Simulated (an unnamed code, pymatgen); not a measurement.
# The cell of CaIrO₃ by six functionals, against the measured one

CaIrO₃ in the orthorhombic space group Cmcm, a = 3.147 Å, b = 9.869 Å and c = 7.302 Å, as measured (doi:10.1107/S2056989015015649). The cell and the atoms were relaxed at zero pressure with six functionals in the unnamed code.

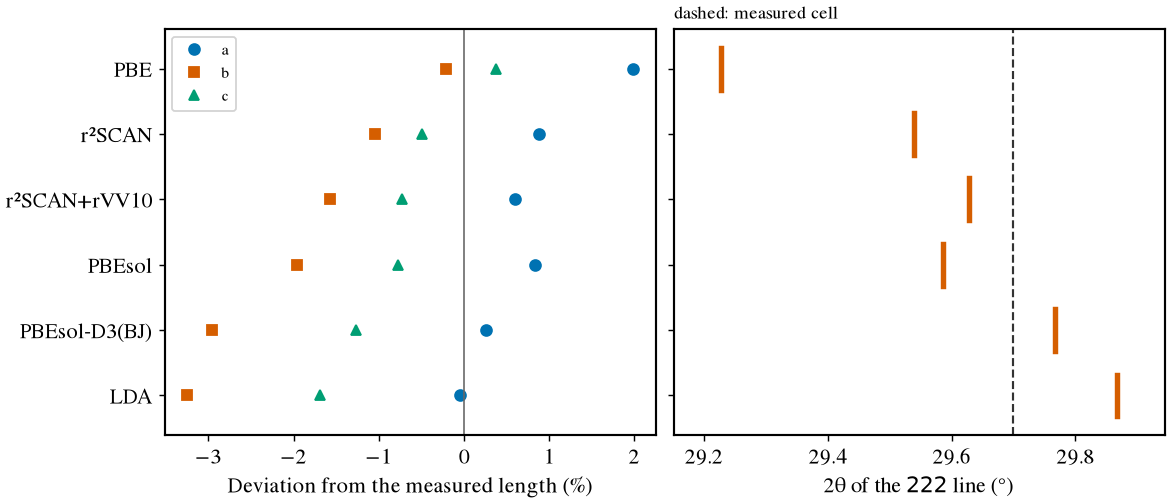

r²SCAN comes closest to the measured volume (−0.7 %); LDA gives the smallest cell (−4.9 %) and PBE the largest (+2.2 %). LDA, PBEsol and PBE follow in their usual order: LDA binds most strongly, PBE least. The dispersion correction in PBEsol-D3(BJ) makes the cell's volume 2.1 % smaller than with PBEsol alone, most of all along b. In a powder pattern that matters: with Mo Kα radiation (0.7107 Å) the (222) line stands at 29.70° for the measured cell and between 29.23° and 29.87° for the computed ones. The computed cells leave out thermal expansion and zero-point motion, which usually make a real cell slightly larger; it was measured at 298 K.

| functional | a (Å) | b (Å) | c (Å) | volume (%) |
| --- | --- | --- | --- | --- |
| measured | 3.147 | 9.869 | 7.302 |  |
| LDA | 3.145 | 9.548 | 7.178 | −4.9 |
| PBEsol-D3(BJ) | 3.155 | 9.578 | 7.210 | −3.9 |
| PBEsol | 3.173 | 9.675 | 7.245 | −1.9 |
| r²SCAN+rVV10 | 3.166 | 9.713 | 7.249 | −1.7 |
| r²SCAN | 3.174 | 9.766 | 7.266 | −0.7 |
| PBE | 3.209 | 9.848 | 7.329 | +2.2 |

Wall times of the underlying runs (CaIrO3), all on 8 threads of Arm Neoverse V1, shared host:

| program | run | level | atoms | k-mesh | cutoff | wall time |
| --- | --- | --- | --- | --- | --- | --- |
| pymatgen | X-ray powder pattern | – | – | – | – | 1.8 s |
| unnamed code | cell relaxation | PBEsol | 10 | 9×9×4 | 420 eV | 33 s |
| unnamed code | cell relaxation | PBE | 10 | 9×9×4 | 420 eV | 30 s |
| unnamed code | cell relaxation | LDA | 10 | 9×9×4 | 420 eV | 28 s |
| unnamed code | cell relaxation | r2SCAN | 10 | 9×9×4 | 500 eV | 44 s |
| unnamed code | cell relaxation | r2SCAN+rVV10 | 10 | 9×9×4 | 500 eV | 57 s |
| unnamed code | cell relaxation | PBEsol-D3(BJ) | 10 | 9×9×4 | 420 eV | 29 s |
